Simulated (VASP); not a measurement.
## TePt: electronic free energy of the static lattice less the lowest against volume, fitted and tested on a withheld row

The database entry behind the starting cell differs from later determinations by our own check (c about 0.8 % long), so it need not match the best structure at ambient conditions.

System: TePt, 2 Te and 2 Pt in the cell, space group R-3m. From the study “A VASP study of TePt (PBEsol): structure first, properties next”.

Method: PBEsol; plane waves and PAW (Te, Pt) (VASP 6.6.1). Settings shared by all rows: PAW datasets (Te, Pt), PAW release PBE 64, 7×7×7 k-mesh, ENCUT 400 eV, ISMEAR 0, SIGMA 0.05 eV. Spin-orbit coupling is left out, and with elements this heavy it would split and shift bands near the Fermi level. The k-sampling is coarse for a metal, so the Fermi level, pressures and the shape of the cell carry errors. Modes at Γ alone can't show that the crystal is stable at other wave vectors. The bonds form layers, and without a dispersion term the spacing between them, and what depends on it, is unreliable. No search among competing phases was made, and a listed structure need not be the one stable at ambient conditions. All values are for a static lattice at zero temperature.

Each row is one run; the cell is scaled evenly and the fractional positions agree within 0.0002.

The table, with one value held back:

```
volume (Å³/atom)  electronic free energy of the static lattice less the lowest (meV/atom)
          21.091                                                                    38.83
          21.539                                                                    16.66
          21.988                                                                        ?
          22.437                                                                     0.00
          22.886                                                                     3.42
          23.334                                                                    13.47
          23.783                                                                    29.37
```

Q: What electronic free energy of the static lattice less the lowest should the row at volume = 21.988 Å³/atom hold? Fit a suitable law to the other rows.

**Law.** Energy against volume follows the Birch–Murnaghan form, which is a polynomial in the Eulerian strain: third order, a cubic in t = (V/22.437)^(−2/3) − 1. In symbols, E = c0 + c1 t + c2 t² + c3 t³, with electronic free energy of the static lattice less the lowest in meV/atom.

**Fit.** Least squares on 6 rows gives c0 = -0.0058411, c1 = 12.4686, c2 = 21063.4 and c3 = 12956.7.

```
volume (Å³/atom)          t  computed     fit  computed − fit
          21.091   0.042106     38.83  38.829           0.001
          21.539   0.027605     16.66  16.662          -0.002
          22.437          0      0.00  -0.006           0.006
          22.886  -0.013122      3.42   3.428          -0.008
          23.334  -0.025795     13.47  13.465           0.005
          23.783  -0.038095     29.37  29.371          -0.001
```

The slope vanishes at t = -2.96e-4, so the minimum lies at V = 22.437 × (1 + t)^(−3/2) = 22.45 Å³/atom. There B = V d²E/dV² = (4/9)(1 + t)² (d²E/dt²) / V = 133 GPa.

Shape and fractional positions are held, so this modulus can lie above that of a cell free to relax.

**Prediction.** At volume = 21.988 Å³/atom, t = 0.013568, so the law predicts 4.073 meV/atom. The computed value is 4.08 meV/atom, within one unit of its last digit of the prediction. The row lies between fitted rows, so this is an interpolation. The miss is of the size of the rounding of the printed values.

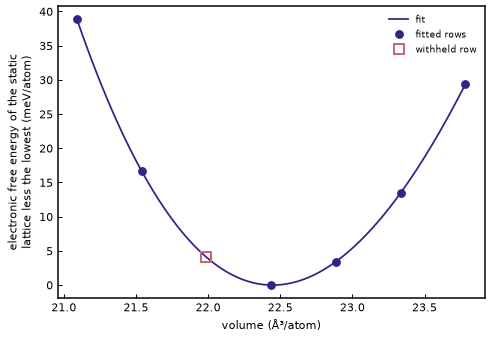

The rows, the fitted law and the withheld row.

Measured cost of this study's runs, whether or not they are used above (VASP, SCF, PBEsol, TePt, 4 atoms, k-mesh 7×7×7, cutoff 400 eV): 6 runs, 32 to 34 s each, on 4 MPI ranks of AMD EPYC 9R45 (Zen 5), shared host.

[Lines on the potential files, build, host, timing and source positions are cut from VASP's logs without a mark.]

[Logs are printed without paths, hosts, clocks, repeated set-up lines and the standing remarks that a program may print on its own settings, such as how far it seeks lower states.]

[Hosts, paths, dates, database ids (printed as entryN), source tags and the programs' standing remarks are cut or masked in the printed files.]

[A measured line is paired with the nearest computed mode of its activity, which favours agreement.]

[In band tables of VASP the shares of atoms and orbitals are scaled to a sum of 1 inside the atoms' spheres.]
